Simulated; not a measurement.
# Relaxation around Nb on the Mg site in MgO

Nb on the Mg site in MgO, a crystal with space group Fm3̄m: charge state −1, in a supercell of 54 atoms whose total spin moment was set to 4 μB. The atoms were relaxed with r²SCAN.

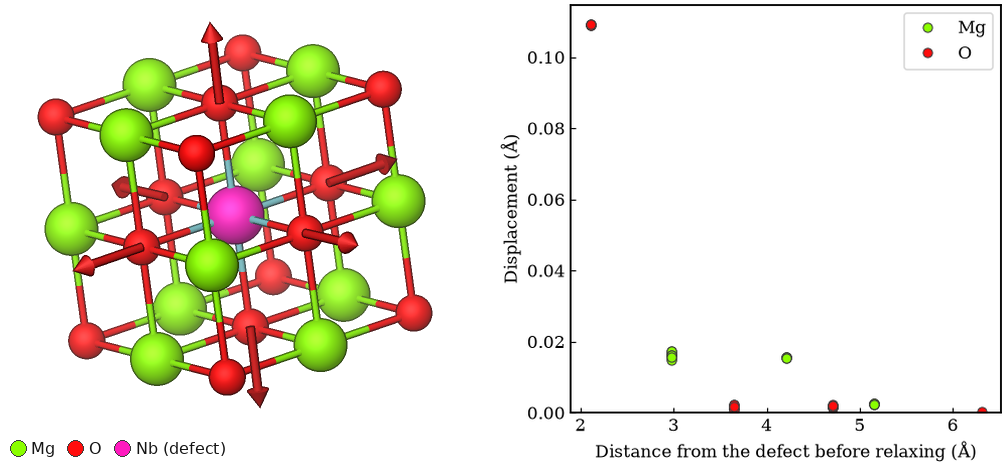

Left: the surroundings of the defect before relaxing, with arrows 14 times as long as the displacements. Right: how far each other atom moves.

The nearest neighbours of the Nb atom are six O. Their distance from it grows from 2.10 to 2.21 Å on average. The largest displacement of another atom is 0.11 Å; beyond 4.5 Å, half the shortest distance between a defect and its periodic image, no atom moves by more than 0.01 Å.

Run time: 2.3 min on 4 threads of Arm Neoverse V1, shared host (relaxation of atoms, r2SCAN, spin-polarised, Mg26NbO27, 54 atoms, charge -1, k-mesh 1×1×1, cutoff 500 eV).
